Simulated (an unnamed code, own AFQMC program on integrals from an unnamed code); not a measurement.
# CuH (singlet): AFQMC on the coupled-cluster ladder at distance Cu1–H2 = 1.366 Å, def2-TZVP, part 2 of 2

unnamed code, Gaussian basis, and an in-house AFQMC program on its integrals; all values are calculated; def2-TZVP, frozen cores.

## 8. CCSD(T) on RHF

The input, in.yaml:

```yaml
crystal:
  periodic: [false, false, false]
  atoms:
    - {symbol: Cu, position_ang: [0.000000, 0.000000, 0.000000]}
    - {symbol: H, position_ang: [0.000000, 0.000000, 1.366000]}
basis:
  gaussian: {orbitals: def2-TZVP}
magnetization: {spin_polarized: false}
correlation: {method: ccsd_t, electrons: outside_noble_gas, hamiltonian_folder: ham}
```

Started as:

```bash
$ dft run in.yaml --threads 1 --pin off --events-out ev --progress --plain --max-ram 1382MiB
```

The program printed:

```text
Functional definition: HF
  name "HF"
  cite "Fock, Z. Phys. 61, 126 (1930) doi:10.1007/BF01340294"
  parent pbe
  exchange = exact_x
  correlation = 0
521 factors; integrals over basis functions are off by at most 1.2e-3 eV
mean field evaluation 1: about -44608.4759 eV, gradient 6.2e1 eV
mean field evaluation 2: about -44608.4761 eV, gradient 6.2e1 eV
mean field evaluation 4: about -44612.0200 eV, gradient 3.6e0 eV
mean field evaluation 8: about -44612.0649 eV, gradient 6.3e-2 eV
mean field evaluation 16: about -44612.0576 eV, gradient 7.9e-1 eV
mean field -44612.06495407 eV, -1639.4631479185 hartree, gradient 2.9e-6 eV, S^2 0.000000; 0 other end points of the search recorded, 0 dependent functions left out
9 core orbitals not correlated: weight in the atoms' cores, before any rotation towards them, 1.000 or more for the frozen orbitals, at most 0.000 for the correlated occupied ones
reference -44612.06495407 eV, -1639.4631479185 hartree; 6, 6 occupied and 36, 36 virtual orbitals, 521 factors
second order -12.21556370 eV of doubles, -0.00000000 eV of singles
cycle   1  -9.83326193 eV  change     2.4e0 eV  update   1.8e-1
cycle   2  -10.63018485 eV  change   -8.0e-1 eV  update   1.1e-1
cycle   3  -10.79144236 eV  change   -1.6e-1 eV  update   3.3e-2
cycle   4  -10.76258621 eV  change    2.9e-2 eV  update   1.9e-2
cycle   5  -10.73743065 eV  change    2.5e-2 eV  update   1.0e-2
cycle   6  -10.75290052 eV  change   -1.5e-2 eV  update   5.5e-3
cycle   7  -10.75632647 eV  change   -3.4e-3 eV  update   3.5e-3
cycle   8  -10.75334946 eV  change    3.0e-3 eV  update   1.4e-3
cycle   9  -10.75452424 eV  change   -1.2e-3 eV  update   4.5e-4
cycle  10  -10.75484570 eV  change   -3.2e-4 eV  update   1.9e-4
cycle  11  -10.75453923 eV  change    3.1e-4 eV  update   8.3e-5
cycle  12  -10.75442415 eV  change    1.2e-4 eV  update   4.0e-5
cycle  13  -10.75452731 eV  change   -1.0e-4 eV  update   1.4e-5
cycle  14  -10.75448863 eV  change    3.9e-5 eV  update   7.3e-6
cycle  15  -10.75449202 eV  change   -3.4e-6 eV  update   3.5e-6
perturbative correction -0.40252165 eV, -0.0147923977 hartree
Total energy: -44623.22196774 eV, -1639.8731606083 hartree
```

It took 1.1 s on 1 thread of Intel Xeon Platinum 8488C (Sapphire Rapids), shared host.

From the report: correlation -11.1570 eV; T1 0.038; largest double amplitude 0.05.

This run also writes the integrals to the folder ham.

## 9. CCSDT(Q) on RHF

in.yaml, as its differences from that of step 8:

```diff
@@ -8,2 +8,2 @@
 magnetization: {spin_polarized: false}
-correlation: {method: ccsd_t, electrons: outside_noble_gas, hamiltonian_folder: ham}
+correlation: {method: ccsdt_q, electrons: outside_noble_gas}
```

The command is unchanged.

The program printed:

```text
Functional definition: HF
  name "HF"
  cite "Fock, Z. Phys. 61, 126 (1930) doi:10.1007/BF01340294"
  parent pbe
  exchange = exact_x
  correlation = 0
812 factors; integrals over basis functions are off by at most 2.5e-7 eV
mean field evaluation 1: about -44608.4758 eV, gradient 6.2e1 eV
mean field evaluation 2: about -44608.4761 eV, gradient 6.2e1 eV
mean field evaluation 4: about -44612.0202 eV, gradient 3.6e0 eV
mean field evaluation 8: about -44612.0649 eV, gradient 6.3e-2 eV
mean field evaluation 16: about -44612.0576 eV, gradient 7.9e-1 eV
mean field -44612.06497005 eV, -1639.4631485056 hartree, gradient 2.6e-6 eV, S^2 0.000000; 0 other end points of the search recorded, 0 dependent functions left out
9 core orbitals not correlated: weight in the atoms' cores, before any rotation towards them, 1.000 or more for the frozen orbitals, at most 0.000 for the correlated occupied ones
reference -44612.06497005 eV, -1639.4631485056 hartree; 6, 6 occupied and 36, 36 virtual orbitals, 812 factors
second order -12.21557960 eV of doubles, -0.00000000 eV of singles
cycle   1  -9.83326628 eV  change     2.4e0 eV  update   1.9e-1
cycle   2  -10.77987894 eV  change   -9.5e-1 eV  update   1.9e-1
cycle   3  -11.09612518 eV  change   -3.2e-1 eV  update   4.0e-2
cycle   4  -11.20027889 eV  change   -1.0e-1 eV  update   2.7e-2
cycle   5  -11.15224616 eV  change    4.8e-2 eV  update   2.0e-2
cycle   6  -11.14021896 eV  change    1.2e-2 eV  update   9.4e-3
cycle   7  -11.14243762 eV  change   -2.2e-3 eV  update   7.8e-3
cycle   8  -11.15006528 eV  change   -7.6e-3 eV  update   3.1e-3
cycle   9  -11.15291434 eV  change   -2.8e-3 eV  update   2.8e-3
cycle  10  -11.15037554 eV  change    2.5e-3 eV  update   1.1e-3
cycle  11  -11.15234228 eV  change   -2.0e-3 eV  update   6.7e-4
cycle  12  -11.15151410 eV  change    8.3e-4 eV  update   4.2e-4
cycle  13  -11.15117912 eV  change    3.3e-4 eV  update   1.6e-4
cycle  14  -11.15124093 eV  change   -6.2e-5 eV  update   8.2e-5
cycle  15  -11.15122994 eV  change    1.1e-5 eV  update   3.5e-5
cycle  16  -11.15123620 eV  change   -6.3e-6 eV  update   2.1e-5
cycle  17  -11.15122801 eV  change    8.2e-6 eV  update   1.1e-5
cycle  18  -11.15123011 eV  change   -2.1e-6 eV  update   7.2e-6
cycle  19  -11.15122825 eV  change    1.9e-6 eV  update   4.9e-6
cycle  20  -11.15122528 eV  change    3.0e-6 eV  update   2.1e-6
cycle  21  -11.15122255 eV  change    2.7e-6 eV  update   1.5e-6
cycle  22  -11.15122145 eV  change    1.1e-6 eV  update   7.7e-7
perturbative correction -0.00115016 eV, -0.0000422677 hartree
Total energy: -44623.21734166 eV, -1639.8729906029 hartree
```

Run time: 11 s. Hardware: 1 thread of Intel Xeon Platinum 8488C (Sapphire Rapids), shared host; peak memory 0.26 GiB.

From the report: correlation -11.1524 eV; T1 0.037; largest double amplitude 0.06.

## 10. Phaseless AFQMC, single-determinant trial on RHF

It reads the integrals that the CCSD(T) run on this determinant wrote.

Started as:

```bash
$ afqmc ham --method phaseless --trial hf --walkers 120 --populations 1 --least-time 40 --time-step 0.005 --steps-per-block 20 --equilibration-blocks 160 --max-blocks 600 --target-error 0.00126 --factor-cut 1e-05 --seed 7419 --taylor-order 6
```

The program printed:

```text
orbitals 42  electrons 6 6  factors 344 of 521
reference energy -1639.46314792 Eh
CCSD correlation -0.39522058 Eh in 14 cycles, weight of the determinant in the CISD state 0.8885
energy of the start -1639.463148 Eh
 block  time / (1/Eh)  mean weight  energy / Eh
     1     0.100  1.0042  -1639.683635
     2     0.200  1.0051  -1639.777932
     3     0.300  1.0038  -1639.813911
     4     0.400  1.0007  -1639.794551
     5     0.500  1.0050  -1639.816618
     6     0.600  1.0018  -1639.816798
     7     0.700  1.0003  -1639.841771
     8     0.800  1.0009  -1639.819530
     9     0.900  0.9990  -1639.834186
    10     1.000  1.0028  -1639.859271
    20     2.000  0.9997  -1639.895754
    39     3.900  1.0014  -1639.851350
    58     5.800  1.0049  -1639.921236
    77     7.700  1.0021  -1639.874067
    96     9.600  0.9991  -1639.824876
   115    11.500  1.0000  -1639.922480
   134    13.400  0.9990  -1639.859410
   153    15.300  0.9974  -1639.859659
   172    17.200  1.0007  -1639.944452
   191    19.100  1.0028  -1639.913027
   210    21.000  0.9992  -1639.863949
   229    22.900  0.9991  -1639.852391
   248    24.800  1.0008  -1639.934774
   267    26.700  0.9948  -1639.917325
   286    28.600  1.0004  -1639.907271
   305    30.500  1.0014  -1639.897670
   324    32.400  0.9971  -1639.922767
   343    34.300  0.9972  -1639.866890
   362    36.200  1.0042  -1639.949136
   381    38.100  0.9996  -1639.918736
   400    40.000  1.0025  -1639.932888
   419    41.900  1.0037  -1639.877078
   438    43.800  1.0011  -1639.878405
   457    45.700  0.9996  -1639.936488
   476    47.600  1.0000  -1639.907171
   495    49.500  0.9995  -1639.852881
   514    51.400  1.0007  -1639.845428
   533    53.300  0.9991  -1639.847040
   552    55.200  1.0042  -1639.975491
   571    57.100  1.0037  -1639.885549
   590    59.000  0.9969  -1639.933027
   609    60.900  0.9961  -1639.845487
   628    62.800  1.0005  -1639.897089
   647    64.700  0.9979  -1639.863926
   666    66.600  0.9968  -1639.880928
   685    68.500  1.0003  -1639.872732
   704    70.400  0.9960  -1639.915122
   723    72.300  0.9985  -1639.897471
   742    74.200  0.9978  -1639.798488
blocks merged  error / Eh  count
     1  0.001955  600
     2  0.002441  300
     4  0.002894  150
     8  0.003425  75
    16  0.003162  37
    32  0.003699  18
    64  0.003823  9
energy -1639.887855 +/- 0.003699 Eh
```

Energy -44623.6218 ± 0.1007 eV. Caveats: constraint bias not in the error; error above the target.

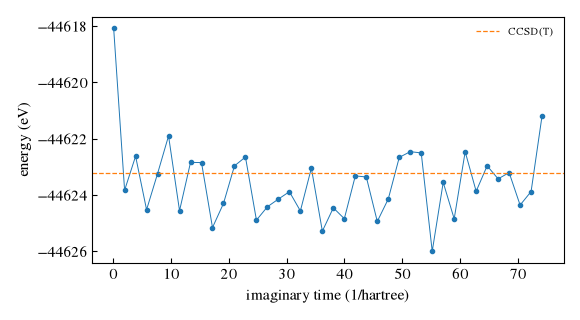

Block energies along the walk.

## 11. UHF

The input, in.yaml:

```yaml
crystal:
  periodic: [false, false, false]
  atoms:
    - {symbol: Cu, position_ang: [0.000000, 0.000000, 0.000000]}
    - {symbol: H, position_ang: [0.000000, 0.000000, 1.366000]}
basis:
  gaussian: {orbitals: def2-TZVP}
magnetization: {spin_polarized: true, initial_magnetization: 0}
hamiltonian: {xc: hf}
output: {orbitals: {seedname: orbitals}}
```

Started as:

```bash
$ dft run in.yaml --threads 1 --pin off --events-out ev --progress --plain --max-ram 1382MiB
```

The program printed:

```text
Functional definition: HF
  name "HF"
  cite "Fock, Z. Phys. 61, 126 (1930) doi:10.1007/BF01340294"
  parent pbe
  exchange = exact_x
  correlation = 0
521 factors; integrals over basis functions are off by at most 1.2e-3 eV
mean field evaluation 1: about -44608.4759 eV, gradient 4.4e1 eV
mean field evaluation 2: about -44608.4761 eV, gradient 4.4e1 eV
mean field evaluation 4: about -44612.0200 eV, gradient 2.5e0 eV
mean field evaluation 8: about -44612.0650 eV, gradient 3.3e-3 eV
mean field evaluation 16: about -44610.7641 eV, gradient 7.1e-2 eV
mean field evaluation 32: about -44605.2011 eV, gradient 1.9e1 eV
mean field -44612.06495407 eV, -1639.4631479185 hartree, gradient 9.2e-6 eV, S^2 0.000000; 0 other end points of the search recorded, 0 dependent functions left out
reference -44612.06495407 eV, -1639.4631479185 hartree; 15, 15 occupied and 36, 36 virtual orbitals, 521 factors
Total energy: -44612.06495407 eV, -1639.4631479185 hartree
```

Run time: 1.4 s. Hardware: 1 thread of Intel Xeon Platinum 8488C (Sapphire Rapids), shared host.

From the report: ⟨S²⟩ of the determinant 0.000 (pure singlet: 0.00).

## 12. All levels side by side

On the RHF determinant, counted from CCSDT(Q) (a yardstick, not exact):

```csv
level,energy (eV),from CCSDT(Q) (meV),statistical error (meV)
HF,-44612.0650,+11152.4,
MP2,-44624.2805,-1063.2,
CCSD,-44622.8194,+397.9,
CCSD(T),-44623.2220,-4.6,
CCSDT(Q),-44623.2173,0.0,
"Phaseless AFQMC, single-determinant trial, step 0.005, 120 walkers",-44623.6218,-404.5,100.7
```

The functionals' totals stand on their own zeros and serve differences with other points: PBE -44649.568 eV; r2SCAN -44655.707 eV; PBE0 -44649.375 eV; B3LYP -44657.657 eV; wB97M-V -44653.499 eV; B2PLYP -44647.859 eV.

## 13. Outcome

This closing draws on all 2 parts.

| quantity | value |
| --- | --- |
| CCSD(T) on RHF from CCSDT(Q) | -4.6 meV |
| Phaseless AFQMC, single-determinant trial on RHF from CCSDT(Q) | -404.5 ± 100.7 meV |

What this shows: Error bars are statistical and leave out the constraint, the time step and what remains of the start.
